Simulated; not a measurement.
**Run report: LaCo$_{2}$BiC$_{4}$, geometry relaxation (part 1 of 3)**

- system: LaCo$_{2}$BiC$_{4}$ (16 atoms in the cell)
- method: DFT PBEsol, scalar-relativistic, plane waves, PAW, no spin polarisation

The structure derives from a Materials Project entry. It belongs to a series of runs on one base structure; here: 2 La, 2 Bi on the 4 sites of La, cell and atoms relaxed. Figures and captions count atoms from 1; the log counts them from 0 in places.

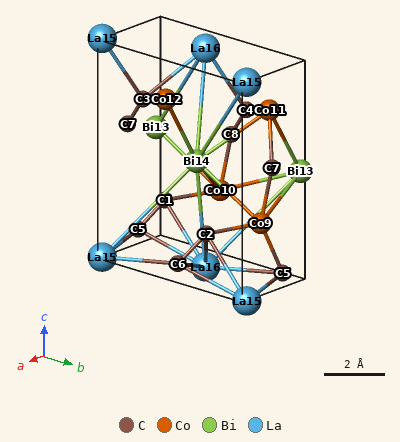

**Figure 1.** The structure as given in the input (ball-and-stick view of the cell of the calculation, seen slightly off an axis; atoms are numbered from 1 in the order of the input). An atom can appear more than once, as a periodic image.

The input
```yaml
crystal:
  lattice:
    - [0.0, -5.3632720119, 0.0]
    - [-5.3712955332, 0.0, 0.0098392589]
    - [1.5788821992, 0.0, -7.2297152444]
  atoms:
    - { symbol: C, position: [0.3201693462, 0.1675986375, 0.2284346672] }
    - { symbol: C, position: [0.817313805, 0.67092019, 0.2279533588] }
    - { symbol: C, position: [0.679997522, 0.1731092972, 0.7297822363] }
    - { symbol: C, position: [0.1775684025, 0.6697902808, 0.7270245017] }
    - { symbol: C, position: [0.4209046762, 0.0277841061, 0.0777406384] }
    - { symbol: C, position: [0.9218342007, 0.5192613384, 0.0723632937] }
    - { symbol: C, position: [0.5796301074, 0.023691722, 0.5755833275] }
    - { symbol: C, position: [0.0664765922, 0.5185841593, 0.5719403132] }
    - { symbol: Co, position: [0.5745819308, 0.943200755, 0.3049275922] }
    - { symbol: Co, position: [0.0729171844, 0.4440880832, 0.3018084912] }
    - { symbol: Co, position: [0.4249151081, 0.9371464047, 0.8048508381] }
    - { symbol: Co, position: [0.9258018846, 0.4376592248, 0.8077934562] }
    - { symbol: Bi, position: [0.0763200269, 0.0027203354, 0.5015238148] }
    - { symbol: Bi, position: [0.5765779348, 0.4995647918, 0.5003359846] }
    - { symbol: La, position: [0.9280550106, -0.0007060434, 0.9985808713] }
    - { symbol: La, position: [0.4263189923, 0.4962957152, 0.9999529768] }
basis:
  ecutwfc: 420
kpoints:
  mp_grid: { grid: [4, 4, 4] }
hamiltonian:
  xc: pbesol
scf:
  occupations: { method: gaussian, width: 0.05 }
output:
  forces: true
  stress: true
  eigenvalues: true
relax:
  adjacent_minimum: "off"
  f_tol: 0.03
  max_steps: 45
  cell: { stress_tol: 0.2 }
```

Machine: 8 threads of Arm Neoverse V1, 24 GiB of memory available, shared host.

Launched with:
```bash
dft run input.yaml --threads 8 --pin off --max-ram 14336MiB --backend cpu --events-out ev --progress --plain --runs-dir out
```

Log
```
Engine: dft, aarch64-unknown-linux-gnu
Pseudopotentials: kind: paw
Pseudopotential: C, paw, valence charge 4, recommended cutoff 420 eV (normal), C.paw
Pseudopotential: Co, paw, valence charge 17, recommended cutoff 420 eV (normal), Co.paw
Pseudopotential: Bi, paw, valence charge 15, recommended cutoff 420 eV (normal), Bi.paw
Pseudopotential: La, paw, valence charge 11, recommended cutoff 420 eV (normal), La.paw
Functional definition: PBEsol
  exchange = pbesol_x
  correlation = pbesol_c
Crystal: 16 atoms, lattice volume = 208.188 Å³
Basis set: ecut = 420 eV, 4061 PW (Γ), exchange–correlation on 72×72×100 points (8 copies of the dense FFT grid, shifted against one another)
Bands: 92, of which v1, the nominal top of the filled ones, is band 76 counted from 1 (75 counted from 0)
Symmetry: 1 space group operations
Space group: P1 (ITA 1), of the structure as read, at distance tolerance 5.9e-5 Å
k-points: 36 of 64 (time reversal used)
Non-local potential: C, projectors of the file, l = 0: 2, l = 1: 2, l = 2: 1
Non-local potential: Co, projectors of the file, l = 0: 3, l = 1: 2, l = 2: 3, l = 3: 1
Non-local potential: Bi, projectors of the file, l = 0: 2, l = 1: 2, l = 2: 2, l = 3: 2
Non-local potential: La, projectors of the file, l = 0: 3, l = 1: 2, l = 2: 2, l = 3: 3
PAW form: soft (Blöchl's): semilocal exchange-correlation on the pseudo side does not see the compensation charge
PAW frozen core: C, regenerated for the run's functional, and the local potential with it (the file was generated under x = pbe(κ = 0.804, μ = 0.2195149727645171), c = pbe(β = 0.06672455060314922))
PAW frozen core: Co, regenerated for the run's functional, and the local potential with it (the file was generated under x = pbe(κ = 0.804, μ = 0.2195149727645171), c = pbe(β = 0.06672455060314922))
PAW frozen core: Bi, regenerated for the run's functional, and the local potential with it (the file was generated under x = pbe(κ = 0.804, μ = 0.2195149727645171), c = pbe(β = 0.06672455060314922))
PAW frozen core: La, regenerated for the run's functional, and the local potential with it (the file was generated under x = pbe(κ = 0.804, μ = 0.2195149727645171), c = pbe(β = 0.06672455060314922))
PAW one-centre angular grid: C, 110 points (default); XC on 64 Gauss nodes
PAW one-centre angular grid: Co, 590 points (default); XC on 64 Gauss nodes
PAW one-centre angular grid: Bi, 590 points (default); XC on 64 Gauss nodes
PAW one-centre angular grid: La, 590 points (default); XC on 64 Gauss nodes
Initial density: superposition of atomic densities (neutral atoms: chi_scale 0, normalization atom), corrected by the library's trained network
Initial wavefunctions: pseudopotential atomic-orbital guess
Functional: x = pbesol(κ = 0.804, μ = 0.12345679012345678), c = pbesol(β = 0.046)
SCF iter   1: F=—  HF=-59148.411065 eV  |F-HF|=—  |Δ(HF+E_count)|=         —  Δρ=1.84e-2  dr2=6.73e-1  ethr=1.77e-3  ⟨swp⟩=6.5  Hψ=12807  notcnv=0  defer=66
preconditioner: auto → Kerker (q_TF=auto, 2.589 Å⁻¹)  [metal: Δε(μ)=0.019 eV  Ē_g=11.215 eV  σ=0.050 eV  W_gap=0.21  n_scr=50 (ndim 8)  ℏωp=27.7 eV  f_vac=0.000  D(μ)=4.59/eV (n_scr^D=26)]
SCF iter   2: F=—  HF=-59148.347431 eV  |F-HF|=—  |Δ(HF+E_count)|=   6.36e-2  Δρ=6.40e-3  dr2=1.14e-1  ethr=4.43e-4  ⟨swp⟩=2.0  Hψ=5023  notcnv=0  defer=329
SCF iter   3: F=—  HF=-59148.331089 eV  |F-HF|=—  |Δ(HF+E_count)|=   1.63e-2  Δρ=1.82e-3  dr2=1.41e-2  ethr=7.49e-5  ⟨swp⟩=2.0  Hψ=5756  notcnv=0  defer=329
SCF iter   4: F=—  HF=-59148.329767 eV  |F-HF|=—  |Δ(HF+E_count)|=   1.32e-3  Δρ=5.04e-4  dr2=1.05e-3  ethr=9.30e-6  ⟨swp⟩=1.4  Hψ=3410  notcnv=0  defer=329
SCF iter   5: F=—  HF=-59148.329588 eV  |F-HF|=—  |Δ(HF+E_count)|=   1.79e-4  Δρ=3.94e-4  dr2=3.64e-4  ethr=6.89e-7  ⟨swp⟩=2.0  Hψ=5550  notcnv=0  defer=329
SCF iter   6: F=—  HF=-59148.329554 eV  |F-HF|=—  |Δ(HF+E_count)|=   3.40e-5  Δρ=1.35e-4  dr2=4.85e-5  ethr=2.40e-7  ⟨swp⟩=2.0  Hψ=4341  notcnv=0  defer=329
SCF iter   7: F=—  HF=-59148.329544 eV  |F-HF|=—  |Δ(HF+E_count)|=   9.87e-6  Δρ=5.34e-5  dr2=1.24e-5  ethr=3.19e-8  ⟨swp⟩=2.1  Hψ=4816  notcnv=0  defer=329
SCF iter   8: F=—  HF=-59148.329543 eV  |F-HF|=—  |Δ(HF+E_count)|=   9.51e-7  Δρ=1.89e-5  dr2=6.48e-7  ethr=8.18e-9  ⟨swp⟩=2.1  Hψ=4369  notcnv=0  defer=329
SCF iter   9: F=—  HF=-59148.329543 eV  |F-HF|=—  |Δ(HF+E_count)|=   7.33e-8  Δρ=9.73e-6  dr2=1.74e-7  ethr=6.58e-11  ⟨swp⟩=12.8  Hψ=18063  notcnv=0
SCF iter  10: F=-59148.329543 eV  HF=-59148.329543 eV  |F-HF|=3.53e-8  |Δ(HF+E_count)|=   2.19e-8  Δρ=4.75e-6  dr2=4.66e-8  ethr=6.58e-11  ⟨swp⟩=4.8  Hψ=11820  notcnv=0
SCF 1 converged in 10 iterations: F = -59148.329543 eV  dr2 = 4.66e-8
  greatest PAW one-centre occupation: 1.001 electrons in one spin orbital (limit 2), on the Co atom at site 8 (counted from 0), in its partial waves of l = 1
relax step   1: F+E_penalty+E_count = -59148.32954268 eV  Δ(F+E_penalty+E_count) = +0.000e0 eV  max|allowed force component| = 1.983e0 eV/Å  Δτ_max = 0.0000 Å  P = -0.348 GPa  Ω = 208.188 Å³  (10 SCF iters, dr2 threshold 1.00e-7 eV, accepted)
Crystal: 16 atoms, lattice volume = 207.980 Å³
Basis set: ecut = 420 eV, 4055 PW (Γ), exchange–correlation on 72×72×100 points (8 copies of the dense FFT grid, shifted against one another)
Initial density: handed on by an earlier stage of this run
Initial wavefunctions: those handed on with the density
iter 1 solved again at ethr=4.17e-4 eV; its pass at ethr=3.10e-3 eV (dr2=6.33e-1 eV) is discarded
SCF iter   1: F=—  HF=-59148.702281 eV  |F-HF|=—  |Δ(HF+E_count)|=         —  Δρ=1.59e-2  dr2=6.47e-1  ethr=4.17e-4  ⟨swp⟩=5.2  Hψ=17471  notcnv=0  defer=8
preconditioner: auto → Kerker (q_TF=auto, 2.589 Å⁻¹)  [metal: Δε(μ)=0.013 eV  Ē_g=11.278 eV  σ=0.050 eV  W_gap=0.14  n_scr=50 (ndim 8)  ℏωp=27.7 eV  f_vac=0.000  D(μ)=6.70/eV (n_scr^D=46)]
SCF iter   2: F=—  HF=-59148.625871 eV  |F-HF|=—  |Δ(HF+E_count)|=   7.64e-2  Δρ=7.29e-3  dr2=2.04e-1  ethr=4.17e-4  ⟨swp⟩=2.3  Hψ=4128  notcnv=0  defer=37
SCF iter   3: F=—  HF=-59148.585221 eV  |F-HF|=—  |Δ(HF+E_count)|=   4.07e-2  Δρ=2.07e-3  dr2=2.01e-2  ethr=1.34e-4  ⟨swp⟩=4.1  Hψ=6394  notcnv=0  defer=63
SCF iter   4: F=—  HF=-59148.581703 eV  |F-HF|=—  |Δ(HF+E_count)|=   3.52e-3  Δρ=8.24e-4  dr2=2.41e-3  ethr=1.32e-5  ⟨swp⟩=2.1  Hψ=5633  notcnv=0  defer=65
SCF iter   5: F=—  HF=-59148.581328 eV  |F-HF|=—  |Δ(HF+E_count)|=   3.75e-4  Δρ=3.66e-4  dr2=3.20e-4  ethr=1.58e-6  ⟨swp⟩=2.0  Hψ=4040  notcnv=0  defer=65
SCF iter   6: F=—  HF=-59148.581431 eV  |F-HF|=—  |Δ(HF+E_count)|=   1.03e-4  Δρ=1.55e-4  dr2=6.43e-5  ethr=2.11e-7  ⟨swp⟩=2.0  Hψ=4777  notcnv=0  defer=68
SCF iter   7: F=—  HF=-59148.581425 eV  |F-HF|=—  |Δ(HF+E_count)|=   5.44e-6  Δρ=5.99e-5  dr2=7.50e-6  ethr=4.23e-8  ⟨swp⟩=2.1  Hψ=5424  notcnv=0  defer=68
SCF iter   8: F=-59148.581424 eV  HF=-59148.581425 eV  |F-HF|=8.57e-7  |Δ(HF+E_count)|=   6.51e-7  Δρ=2.14e-5  dr2=1.24e-6  ethr=1.05e-9  ⟨swp⟩=12.5  Hψ=20726  notcnv=0
SCF 2 converged in 8 iterations: F = -59148.581424 eV  dr2 = 1.24e-6
[... from here on the iterations of each SCF are left out, up to the last one ...]
relax step   2: F+E_penalty+E_count = -59148.58142384 eV  Δ(F+E_penalty+E_count) = -2.519e-1 eV  max|allowed force component| = 8.596e-1 eV/Å  Δτ_max = 0.1950 Å  P = +0.123 GPa  Ω = 207.980 Å³  energy of the carried Pulay correction = +3.258e-4 eV  (8 SCF iters, dr2 threshold 1.60e-6 eV, accepted)
Crystal: 16 atoms, lattice volume = 207.949 Å³
Basis set: ecut = 420 eV, 4045 PW (Γ), exchange–correlation on 72×72×100 points (8 copies of the dense FFT grid, shifted against one another)
preconditioner: auto → Kerker (q_TF=auto, 2.589 Å⁻¹)  [metal: Δε(μ)=0.012 eV  Ē_g=11.269 eV  σ=0.050 eV  W_gap=0.14  n_scr=50 (ndim 8)  ℏωp=27.7 eV  f_vac=0.000  D(μ)=6.40/eV (n_scr^D=44)]
SCF 3 converged in 9 iterations: F = -59148.708260 eV  dr2 = 2.63e-7
relax step   3: F+E_penalty+E_count = -59148.70825956 eV  Δ(F+E_penalty+E_count) = -1.268e-1 eV  max|allowed force component| = 4.053e-1 eV/Å  Δτ_max = 0.0914 Å  P = +0.110 GPa  Ω = 207.949 Å³  energy of the carried Pulay correction = +3.744e-4 eV  (9 SCF iters, dr2 threshold 1.60e-6 eV, accepted)
Crystal: 16 atoms, lattice volume = 208.307 Å³
preconditioner: auto → Kerker (q_TF=auto, 2.589 Å⁻¹)  [metal: Δε(μ)=0.003 eV  Ē_g=11.273 eV  σ=0.050 eV  W_gap=0.03  n_scr=50 (ndim 8)  ℏωp=27.7 eV  f_vac=0.000  D(μ)=6.86/eV (n_scr^D=46)]
SCF 4 converged in 8 iterations: F = -59148.745361 eV  dr2 = 1.51e-7
relax step   4: F+E_penalty+E_count = -59148.74536087 eV  Δ(F+E_penalty+E_count) = -3.710e-2 eV  max|allowed force component| = 2.446e-1 eV/Å  Δτ_max = 0.0656 Å  P = +0.119 GPa  Ω = 208.307 Å³  energy of the carried Pulay correction = -1.858e-4 eV  (8 SCF iters, dr2 threshold 1.60e-6 eV, accepted)
Crystal: 16 atoms, lattice volume = 208.537 Å³
preconditioner: auto → Kerker (q_TF=auto, 2.588 Å⁻¹)  [metal: Δε(μ)=0.011 eV  Ē_g=11.263 eV  σ=0.050 eV  W_gap=0.13  n_scr=52 (ndim 8)  ℏωp=27.7 eV  f_vac=0.000  D(μ)=7.36/eV (n_scr^D=50)]
SCF 5 converged in 6 iterations: F = -59148.756780 eV  dr2 = 1.27e-6
relax step   5: F+E_penalty+E_count = -59148.75678015 eV  Δ(F+E_penalty+E_count) = -1.142e-2 eV  max|allowed force component| = 9.306e-2 eV/Å  Δτ_max = 0.0292 Å  P = -0.019 GPa  Ω = 208.537 Å³  energy of the carried Pulay correction = -5.453e-4 eV  (6 SCF iters, dr2 threshold 1.60e-6 eV, accepted)
Crystal: 16 atoms, lattice volume = 208.407 Å³
Basis set: ecut = 420 eV, 4057 PW (Γ), exchange–correlation on 72×72×100 points (8 copies of the dense FFT grid, shifted against one another)
preconditioner: auto → Kerker (q_TF=auto, 2.588 Å⁻¹)  [metal: Δε(μ)=0.003 eV  Ē_g=11.257 eV  σ=0.050 eV  W_gap=0.04  n_scr=50 (ndim 8)  ℏωp=27.7 eV  f_vac=0.000  D(μ)=7.12/eV (n_scr^D=46)]
SCF 6 converged in 6 iterations: F = -59148.760386 eV  dr2 = 5.19e-7
relax step   6: F+E_penalty+E_count = -59148.76038589 eV  Δ(F+E_penalty+E_count) = -3.606e-3 eV  max|allowed force component| = 6.418e-2 eV/Å  Δτ_max = 0.0417 Å  P = +0.118 GPa  Ω = 208.407 Å³  energy of the carried Pulay correction = -3.417e-4 eV  (6 SCF iters, dr2 threshold 5.41e-7 eV, accepted)
Crystal: 16 atoms, lattice volume = 208.694 Å³
Basis set: ecut = 420 eV, 4065 PW (Γ), exchange–correlation on 72×72×100 points (8 copies of the dense FFT grid, shifted against one another)
preconditioner: auto → Kerker (q_TF=auto, 2.588 Å⁻¹)  [metal: Δε(μ)=0.006 eV  Ē_g=11.256 eV  σ=0.050 eV  W_gap=0.07  n_scr=50 (ndim 8)  ℏωp=27.7 eV  f_vac=0.000  D(μ)=7.01/eV (n_scr^D=46)]
SCF 7 converged in 6 iterations: F = -59148.762470 eV  dr2 = 6.04e-8
relax step   7: F+E_penalty+E_count = -59148.76247008 eV  Δ(F+E_penalty+E_count) = -2.084e-3 eV  max|allowed force component| = 4.386e-2 eV/Å  Δτ_max = 0.0129 Å  P = -0.038 GPa  Ω = 208.694 Å³  energy of the carried Pulay correction = -7.893e-4 eV  (6 SCF iters, dr2 threshold 2.57e-7 eV, accepted)
Crystal: 16 atoms, lattice volume = 208.881 Å³
Basis set: ecut = 420 eV, 4077 PW (Γ), exchange–correlation on 72×72×100 points (8 copies of the dense FFT grid, shifted against one another)
preconditioner: auto → Kerker (q_TF=auto, 2.588 Å⁻¹)  [metal: Δε(μ)=0.002 eV  Ē_g=11.258 eV  σ=0.050 eV  W_gap=0.02  n_scr=50 (ndim 8)  ℏωp=27.7 eV  f_vac=0.000  D(μ)=6.69/eV (n_scr^D=46)]
SCF 8 converged in 8 iterations: F = -59148.764916 eV  dr2 = 2.56e-8
relax step   8: F+E_penalty+E_count = -59148.76491565 eV  Δ(F+E_penalty+E_count) = -2.446e-3 eV  max|allowed force component| = 4.061e-2 eV/Å  Δτ_max = 0.0578 Å  P = +0.077 GPa  Ω = 208.881 Å³  energy of the carried Pulay correction = -1.081e-3 eV  (8 SCF iters, dr2 threshold 1.20e-7 eV, accepted)
Crystal: 16 atoms, lattice volume = 209.141 Å³
Basis set: ecut = 420 eV, 4081 PW (Γ), exchange–correlation on 72×72×100 points (8 copies of the dense FFT grid, shifted against one another)
preconditioner: auto → Kerker (q_TF=auto, 2.587 Å⁻¹)  [metal: Δε(μ)=0.011 eV  Ē_g=11.247 eV  σ=0.050 eV  W_gap=0.12  n_scr=50 (ndim 8)  ℏωp=27.7 eV  f_vac=0.000  D(μ)=6.82/eV (n_scr^D=46)]
SCF 9 converged in 7 iterations: F = -59148.764743 eV  dr2 = 3.01e-8
relax step   9: F+E_penalty+E_count = -59148.76474267 eV  Δ(F+E_penalty+E_count) = +1.730e-4 eV  max|allowed force component| = 4.077e-2 eV/Å  Δτ_max = 0.0142 Å  P = -0.151 GPa  Ω = 209.141 Å³  energy of the carried Pulay correction = -1.486e-3 eV  (7 SCF iters, dr2 threshold 1.35e-7 eV, accepted)
Crystal: 16 atoms, lattice volume = 209.012 Å³
Basis set: ecut = 420 eV, 4075 PW (Γ), exchange–correlation on 72×72×100 points (8 copies of the dense FFT grid, shifted against one another)
preconditioner: auto → Kerker (q_TF=auto, 2.587 Å⁻¹)  [metal: Δε(μ)=0.010 eV  Ē_g=11.250 eV  σ=0.050 eV  W_gap=0.11  n_scr=50 (ndim 8)  ℏωp=27.7 eV  f_vac=0.000  D(μ)=6.76/eV (n_scr^D=46)]
SCF 10 converged in 6 iterations: F = -59148.765755 eV  dr2 = 1.01e-7
relax step  10: F+E_penalty+E_count = -59148.76575474 eV  Δ(F+E_penalty+E_count) = -1.012e-3 eV  max|allowed force component| = 1.428e-2 eV/Å  Δτ_max = 0.0076 Å  P = -0.019 GPa  Ω = 209.012 Å³  energy of the carried Pulay correction = -1.285e-3 eV  (6 SCF iters, dr2 threshold 1.73e-7 eV, accepted)
Basis set: ecut = 420 eV, 4075 PW (Γ), exchange–correlation on 72×80×100 points (8 copies of the dense FFT grid, shifted against one another)
Initial wavefunctions: pseudopotential atomic-orbital guess (no wavefunctions were taken with the density)
iter 1 solved again at ethr=2.12e-6 eV; its pass at ethr=3.10e-3 eV (dr2=3.22e-3 eV) is discarded
SCF iter   1: F=—  HF=-59148.767742 eV  |F-HF|=—  |Δ(HF+E_count)|=         —  Δρ=2.67e-4  dr2=4.81e-6  ethr=2.12e-6  ⟨swp⟩=3.1  Hψ=22367  notcnv=0
eigensolver tolerance schedule: the retry pair's looser diagonalisation over-reported the residual by 668.93 of it (diagonalisation noise at 0.85 of the residual, at the tolerance the schedule requests for it); recorded, not acted on — ethr = c·dr2/N_el stays at c = 1.0e-1
preconditioner: auto → Kerker (q_TF=auto, 2.587 Å⁻¹)  [metal: Δε(μ)=0.007 eV  Ē_g=11.249 eV  σ=0.050 eV  W_gap=0.08  n_scr=50 (ndim 8)  ℏωp=27.7 eV  f_vac=0.000  D(μ)=6.77/eV (n_scr^D=46)]
SCF iter   2: F=—  HF=-59148.768106 eV  |F-HF|=—  |Δ(HF+E_count)|=   3.64e-4  Δρ=1.38e-4  dr2=1.95e-6  ethr=3.17e-9  ⟨swp⟩=3.1  Hψ=8153  notcnv=0
SCF iter   3: F=—  HF=-59148.768158 eV  |F-HF|=—  |Δ(HF+E_count)|=   5.25e-5  Δρ=1.70e-5  dr2=3.31e-7  ethr=1.28e-9  ⟨swp⟩=2.4  Hψ=4969  notcnv=0
SCF iter   4: F=—  HF=-59148.768158 eV  |F-HF|=—  |Δ(HF+E_count)|=   6.22e-8  Δρ=3.95e-6  dr2=2.93e-8  ethr=2.18e-10  ⟨swp⟩=2.0  Hψ=4555  notcnv=0
SCF iter   5: F=—  HF=-59148.768158 eV  |F-HF|=—  |Δ(HF+E_count)|=   3.64e-9  Δρ=1.35e-6  dr2=5.77e-9  ethr=1.93e-11  ⟨swp⟩=1.9  Hψ=3938  notcnv=0
SCF iter   6: F=-59148.768158 eV  HF=-59148.768158 eV  |F-HF|=8.15e-10  |Δ(HF+E_count)|=  2.98e-10  Δρ=4.92e-7  dr2=1.03e-9  ethr=1.68e-12  ⟨swp⟩=6.3  Hψ=15013  notcnv=0
SCF 11 converged in 6 iterations: F = -59148.768158 eV  dr2 = 1.03e-9
relax step  11: F+E_penalty+E_count = -59148.76815818 eV  Δ(F+E_penalty+E_count) = -2.403e-3 eV  max|allowed force component| = 1.385e-2 eV/Å  Δτ_max = 0.0000 Å  P = -0.003 GPa  Ω = 209.012 Å³  stress off target by 8.54e-2 GPa  SCF on the basis re-selected at this cell (its energy is not comparable with the rows above)  (6 SCF iters)
```

The PBEsol cell relaxation behind this (16 atoms in its input) took 2.9 min of wall time on 8 threads of Arm Neoverse V1. The machine was shared, and the program was a development build.
